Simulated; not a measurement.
# Band-structure calculation, with input and output: BiClO

System: BiClO (P4/nmm, 6 atoms in the cell).
Method: DFT PBEsol, scalar-relativistic, plane waves, PAW, no spin polarisation.

The structure derives from an entry of the Crystallography Open Database. Figures and captions count atoms from 1; the log counts them from 0 in places.

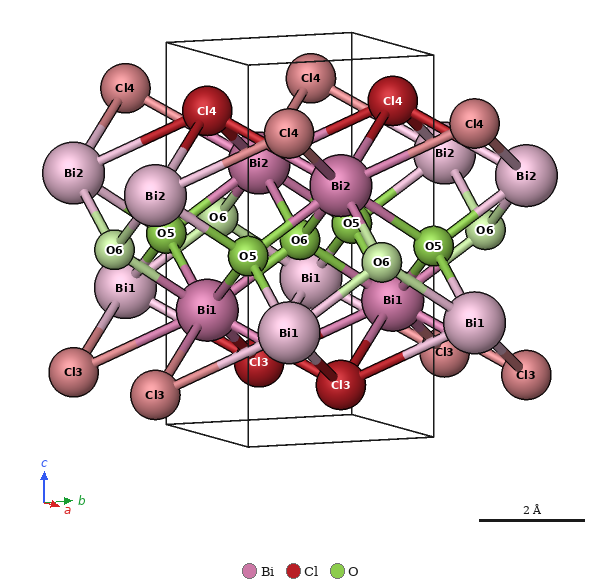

The structure (ball-and-stick view of the cell of the calculation, seen slightly off an axis; neighbours outside the cell are drawn fainter; atoms are numbered from 1 in the order of the input).

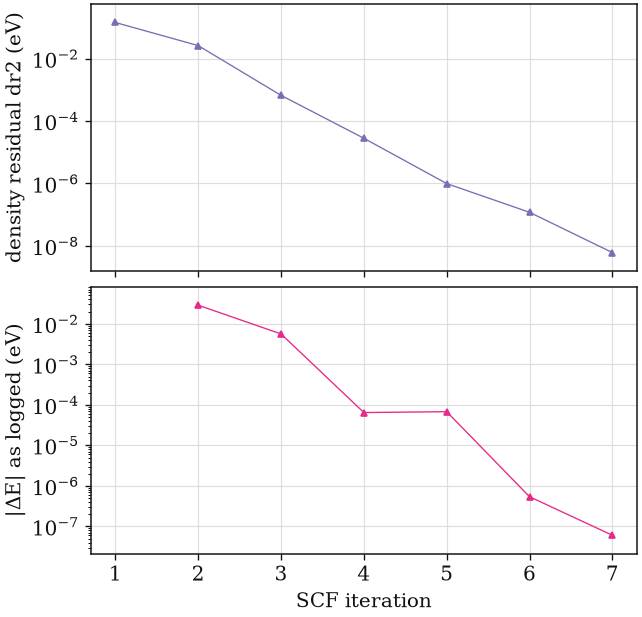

Convergence of the self-consistent field: density residual dr2 and size of the energy change against the SCF iteration. The residual falls at every step.

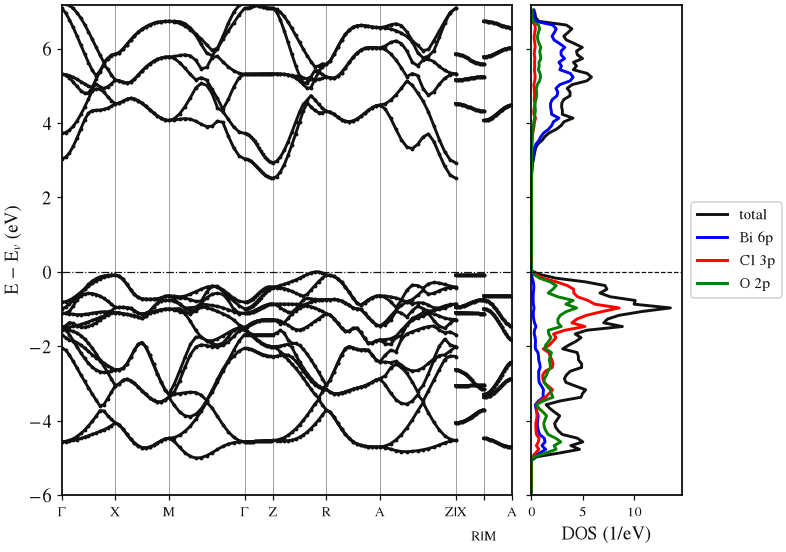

Band structure along Γ–X–M–Γ–Z–R–A–Z|X–R|M–A and density of states (projected on Löwdin-orthogonalised atomic shells), with energies from the valence-band top. There is a gap of 2.52 eV on this path, indirect, from between Z and R to Z.

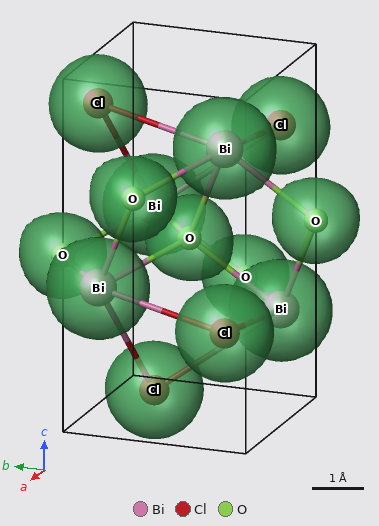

Isosurface of the valence charge density (pseudo) at 0.6 e/Å³ (green), seen at an oblique angle. Sticks mark near contacts. The outline is the cell set on symmetry axes. At this value the density breaks into separate islands; it holds about 70 % of the electrons treated as valence (semicore included). It is pinched off along the Bi–O (2.31 Å) and Bi–Cl (3.04 Å) contacts. On the grid the lowest density along these lines, outside the cores, is 0.48 e/Å³ (Bi–O, 2.31 Å) and 0.18 e/Å³ (Bi–Cl, 3.04 Å). Core electrons are frozen (PAW), so the fields are smoothed inside the atomic spheres.

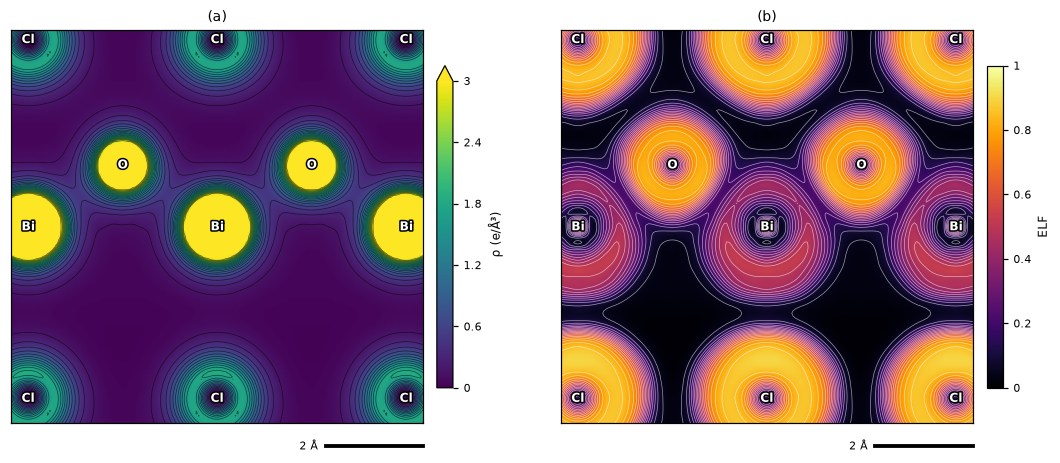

(a) valence charge density (pseudo); (b) electron localisation function on the (010) plane of the conventional cell. Atoms in the plane: Bi, Cl and O. Bi–O (2.31 Å): ρ at the midpoint is about 0.49 e/Å³; the ELF peaks at about 0.85 in the valence shell of O, 0.6 Å from its nucleus, and drops to about 0.20 between the two atoms. Away from the nuclei the density in this plane falls to 0.02 e/Å³ at its lowest. The strong features right at Bi lie inside the PAW spheres (semicore, d or f shells) and say nothing about bonding.

These pictures come from the run below.

## Input file
```yaml
crystal:
  lattice:
    - [3.8792605556, 0.0, 0.0]
    - [0.0, 3.8792605556, 0.0]
    - [0.0, 0.0, 7.3639176376]
  atoms:
    - { symbol: Bi, position: [0.5, 0.0, 0.3286935147] }
    - { symbol: Bi, position: [0.0, 0.5, 0.6713064853] }
    - { symbol: Cl, position: [0.0, 0.5, 0.1495137691] }
    - { symbol: Cl, position: [0.5, 0.0, 0.8504862309] }
    - { symbol: O, position: [0.0, 0.0, 0.5] }
    - { symbol: O, position: [0.5, 0.5, 0.5] }
basis:
  ecutwfc: 420
kpoints:
  mp_grid: { grid: [6, 6, 4] }
  band_path:
    path:
      - [[0.0, 0.0, 0.0], [0.0, 0.5, 0.0], [0.5, 0.5, 0.0], [0.0, 0.0, 0.0], [0.0, 0.0, 0.5], [0.0, 0.5, 0.5], [0.5, 0.5, 0.5], [0.0, 0.0, 0.5]]
      - [[0.0, 0.5, 0.0], [0.0, 0.5, 0.5]]
      - [[0.5, 0.5, 0.0], [0.5, 0.5, 0.5]]
    npoints: 14
hamiltonian:
  xc: pbesol
scf:
  occupations: { method: gaussian, width: 0.02 }
  n_extra_bands: 15
output:
  forces: true
  stress: true
  eigenvalues: true
  populations: true
  dos: { projected: true, de: 0.02, nscf_kmesh: { grid: [9, 9, 6] } }
  bader: true
  write_density: true
  write_potential: true
  elf: true
  volumetric_format: npy
```

Command:
```bash
dft run input.yaml --threads 2 --pin off --max-ram 5120MiB --backend cpu --events-out ev --progress --plain --runs-dir out
```

## Output
```
scf.n_extra_bands = 15 over 28 filled bands (N_el = 56.0): the run solves 43 bands
Engine: dft, x86_64-unknown-linux-gnu
Pseudopotentials: kind: paw
Pseudopotential: Bi, paw, valence charge 15, recommended cutoff 420 eV (normal), Bi.paw
Pseudopotential: Cl, paw, valence charge 7, recommended cutoff 420 eV (normal), Cl.paw
Pseudopotential: O, paw, valence charge 6, recommended cutoff 420 eV (normal), O.paw
Functional definition: PBEsol
  exchange = pbesol_x
  correlation = pbesol_c
Crystal: 6 atoms, lattice volume = 110.817 Å³
Basis set: ecut = 420 eV, 2169 PW (Γ), exchange–correlation on 54×54×100 points (8 copies of the dense FFT grid, shifted against one another)
Bands: 43, of which v1, the nominal top of the filled ones, is band 28 counted from 1 (27 counted from 0)
Symmetry: 16 space group operations
Space group: P4/nmm (ITA 129), of the structure as read, at distance tolerance 4.8e-5 Å
k-points: 30 of 144
Non-local potential: Bi, projectors of the file, l = 0: 2, l = 1: 2, l = 2: 2, l = 3: 2
Non-local potential: Cl, projectors of the file, l = 0: 2, l = 1: 2, l = 2: 2
Non-local potential: O, projectors of the file, l = 0: 2, l = 1: 2, l = 2: 1
PAW form: soft (Blöchl's): semilocal exchange-correlation on the pseudo side does not see the compensation charge
PAW frozen core: Bi, regenerated for the run's functional, and the local potential with it (the file was generated under x = pbe(κ = 0.804, μ = 0.2195149727645171), c = pbe(β = 0.06672455060314922))
PAW frozen core: Cl, regenerated for the run's functional, and the local potential with it (the file was generated under x = pbe(κ = 0.804, μ = 0.2195149727645171), c = pbe(β = 0.06672455060314922))
PAW frozen core: O, regenerated for the run's functional, and the local potential with it (the file was generated under x = pbe(κ = 0.804, μ = 0.2195149727645171), c = pbe(β = 0.06672455060314922))
PAW one-centre angular grid: Bi, 590 points (default); XC on 64 Gauss nodes
PAW one-centre angular grid: Cl, 110 points (default); XC on 64 Gauss nodes
PAW one-centre angular grid: O, 110 points (default); XC on 64 Gauss nodes
Initial density: superposition of atomic densities (neutral atoms: chi_scale 0, normalization atom), corrected by the library's trained network
Initial wavefunctions: pseudopotential atomic-orbital guess
Functional: x = pbesol(κ = 0.804, μ = 0.12345679012345678), c = pbesol(β = 0.046)
SCF iter   1: F=—  HF=-27730.077532 eV  |F-HF|=—  |Δ(HF+E_count)|=         —  Δρ=1.16e-2  dr2=1.43e-1  ethr=1.77e-3  ⟨swp⟩=6.7  Hψ=6172  notcnv=0  defer=98
preconditioner: auto → Resta (q_TF=auto, 2.435 Å⁻¹)  ε∞=2.7  [insulator: Δε(μ)=2.452 eV  Ē_g=20.399 eV  σ=0.020 eV  W_gap=1.00  n_scr=28 (ndim 8)  ℏωp=26.4 eV  f_vac=0.008  D(μ)=0.00/eV (n_scr^D=0)  ε∞_Penn≈2.7]
SCF iter   2: F=—  HF=-27730.048762 eV  |F-HF|=—  |Δ(HF+E_count)|=   2.88e-2  Δρ=4.53e-3  dr2=2.60e-2  ethr=2.55e-4  ⟨swp⟩=2.0  Hψ=1697  notcnv=0  defer=262
SCF iter   3: F=—  HF=-27730.043127 eV  |F-HF|=—  |Δ(HF+E_count)|=   5.63e-3  Δρ=7.43e-4  dr2=6.63e-4  ethr=4.65e-5  ⟨swp⟩=2.0  Hψ=1544  notcnv=0  defer=270
SCF iter   4: F=—  HF=-27730.043062 eV  |F-HF|=—  |Δ(HF+E_count)|=   6.47e-5  Δρ=1.36e-4  dr2=2.80e-5  ethr=1.18e-6  ⟨swp⟩=2.2  Hψ=1562  notcnv=0  defer=270
SCF iter   5: F=—  HF=-27730.042994 eV  |F-HF|=—  |Δ(HF+E_count)|=   6.79e-5  Δρ=3.70e-5  dr2=9.90e-7  ethr=5.01e-8  ⟨swp⟩=2.0  Hψ=1852  notcnv=0  defer=270
SCF iter   6: F=—  HF=-27730.042995 eV  |F-HF|=—  |Δ(HF+E_count)|=   5.42e-7  Δρ=8.74e-6  dr2=1.19e-7  ethr=1.79e-10  ⟨swp⟩=16.8  Hψ=11388  notcnv=0
SCF iter   7: F=-27730.042995 eV  HF=-27730.042995 eV  |F-HF|=3.15e-9  |Δ(HF+E_count)|=   6.07e-8  Δρ=2.06e-6  dr2=6.11e-9  ethr=1.79e-10  ⟨swp⟩=8.5  Hψ=7034  notcnv=0
SCF 1 converged in 7 iterations: F = -27730.042995 eV  dr2 = 6.11e-9
  greatest PAW one-centre occupation: 0.991 electrons in one spin orbital (limit 2), on the Bi atom at site 1 (counted from 0), in its partial waves of l = 2
NSCF: frozen V_eff on 129 k-points
NSCF: frozen V_eff on 60 k-points
SCF converged after 7 iterations
Free energy (F): -27730.042995 eV
Harris-Foulkes:  -27730.042995 eV  (|F-HF|=3.15e-9)
Internal energy: -27730.042995 eV  (E = F + TS)
E sigma→0 (E₀):  -27730.042995 eV
Fermi energy:    9.075811 eV
--- Per-component energies (eV) ---
  E_band       = -199.831642
  E_kinetic    = 1273.442632
  E_local      = -4741.563697  (includes V_loc(G=0)·N_el)
  E_nonlocal   = 1287.497571
  E_hartree    = 1671.342842
  E_xc         = -660.549378
  E_vxc        = -720.705732  (∫ρ·V_xc dr)
  E_paw        = -22606.842515  (= ΣΔE_a)
  E_vpaw       = -641.194202  (= ΣTr[D̂ρ^β])
  E_aug_tail   = 0.004226  (compensation charges beyond the density's cutoff)
  E_ewald      = -3953.781620
  E_core_change = 0.406944  (= ΣΔE_core)
  E_smearing   = -0.000000  (= −TS)
  E_closure    = 0.000000  (closes the sum)
  Σ components = -27730.042995   (vs F -27730.042995, Δ=0.00e0)
--- Forces (eV/Å), atoms counted from 1 ---
  atom   1  Bi     0.00000000     0.00000000    -0.00394727
  atom   2  Bi     0.00000000     0.00000000     0.00394727
  atom   3  Cl     0.00000000     0.00000000     0.00121918
  atom   4  Cl     0.00000000     0.00000000    -0.00121918
  atom   5  O      0.00000000     0.00000000     0.00000000
  atom   6  O      0.00000000     0.00000000    -0.00000000
  max |Σ_I F_I| component: 0.00e0 eV/Å
--- Stress (GPa, compression-positive) ---
        0.026814       0.000000       0.000000
        0.000000       0.026814       0.000000
        0.000000       0.000000       0.033383
  P = ⅓ Tr σ = 0.0290 GPa (0.290 kbar)
--- Band table (eV; the first three rows and the last of 30) ---
  k-point 0: bands = ["-14.0301", "-13.8191", "-13.8176", "-13.8176", "-13.8031", "-13.7679", "-13.7554", "-13.7439", "-13.7439", "-13.7279", "-10.5737", "-7.9029", "-5.9225", "-5.6327", "-1.4840", "1.0910", "3.2802", "3.2802", "5.7937", "6.1598", "6.2861", "6.2861", "6.3501", "6.3501", "6.7322", "6.7322", "6.8529", "7.0320", "10.8809", "11.5637", "13.1561", "13.1561", "14.9244", "15.0704", "15.0704", "16.8216", "17.1311", "18.0077", "19.7738", "19.7738", "20.1394", "21.4169", "21.6986"]
  k-point 1: bands = ["-14.0301", "-13.8191", "-13.8175", "-13.8175", "-13.8029", "-13.7680", "-13.7554", "-13.7440", "-13.7440", "-13.7279", "-10.5713", "-7.9029", "-6.0565", "-5.4939", "-1.4278", "0.9659", "3.2964", "3.2964", "5.6681", "5.9816", "5.9816", "6.1589", "6.5344", "6.5344", "6.8573", "6.8573", "7.0943", "7.2705", "10.6135", "11.1829", "13.1600", "13.1600", "14.9961", "14.9961", "15.0758", "16.5333", "17.6854", "18.7207", "19.8430", "19.8430", "20.2000", "20.8486", "21.1259"]
  k-point 2: bands = ["-14.0301", "-13.8191", "-13.8174", "-13.8174", "-13.8027", "-13.7681", "-13.7554", "-13.7442", "-13.7442", "-13.7279", "-10.5689", "-7.9029", "-6.1433", "-5.4023", "-1.3661", "0.8381", "3.3136", "3.3136", "5.5696", "5.8338", "5.8338", "6.1582", "6.5641", "6.5641", "6.9798", "6.9798", "7.4234", "7.4389", "10.3604", "10.7762", "13.1645", "13.1645", "14.9218", "14.9218", "15.3016", "16.1836", "18.5951", "19.3592", "19.9196", "19.9196", "20.2841", "20.5235", "20.9042"]
  k-point 29: bands = ["-14.0158", "-14.0158", "-13.7960", "-13.7960", "-13.7438", "-13.7438", "-13.7413", "-13.7413", "-13.7361", "-13.7361", "-8.7394", "-8.7394", "-5.2740", "-5.2740", "-1.9916", "-1.9916", "3.1423", "3.1423", "4.9730", "4.9730", "5.4252", "5.4252", "6.0189", "6.0189", "6.3901", "6.3901", "7.2017", "7.2017", "12.3251", "12.3251", "13.8619", "13.8619", "14.4075", "14.4075", "18.3169", "18.3169", "18.8299", "18.8299", "20.9482", "20.9482", "21.5234", "21.5234", "23.1609"]
--- Löwdin populations: 6 sites ---
  site symbol       q [e]
     0     Bi     13.6840
     1     Bi     13.6840
     2     Cl      7.4252
     3     Cl      7.4252
     4      O      6.7719
     5      O      6.7719
  spilling = 0.004244 (of n_electrons = 56.000000)
--- Bader charges: 6 sites ---
  site symbol  charge [e]  shift [e]
     0     Bi      1.8270     0.0014
     1     Bi      1.8270     0.0014
     2     Cl     -0.6602     0.0000
     3     Cl     -0.6602     0.0000
     4      O     -1.1668     0.0014
     5      O     -1.1668     0.0014
  estimated error of the sums over rays = 3.8e-4 e
```

## File bader_charges.tsv
```
# site	symbol	x_ang	y_ang	z_ang	partial_charge_e	electrons	volume_ang3	relative_density_drop	shared_charge_e	partial_wave_shift_e
# quadrature_error_electrons = 3.8e-4
0	Bi	1.9396	0.0000	2.4205	1.82698	81.17302	18.24	-	1.82698	0.00142
1	Bi	0.0000	1.9396	4.9434	1.82696	81.17304	18.24	-	1.82696	0.00142
2	Cl	0.0000	1.9396	1.1010	-0.66021	17.66021	25.60	-	-0.66021	0.00000
3	Cl	1.9396	0.0000	6.2629	-0.66021	17.66021	25.60	-	-0.66021	0.00000
4	O	0.0000	0.0000	3.6820	-1.16676	9.16676	11.56	-	-1.16676	0.00142
5	O	1.9396	1.9396	3.6820	-1.16676	9.16676	11.56	-	-1.16676	0.00142
```

## Summary

```tsv
quantity	value
outcome	converged
space group (tolerance 0.01 Å)	P4/nmm (129)
electrons treated	56
free energy	−27730.0430 eV
Fermi energy	9.076 eV
gap on the k-point mesh	2.57 eV
gap on the band path	2.52 eV
pressure	0.03 GPa
largest force (length of the vector)	0.004 eV/Å
hardware	2 threads of Intel Xeon @ 2.50GHz (Skylake/Cascade Lake), 189 GiB of memory available, shared host
wall time	68 s (CPU time 2.2 min)
peak memory	0.61 GiB
```

## Remarks

Spin–orbit coupling is left out, which matters for Bi.
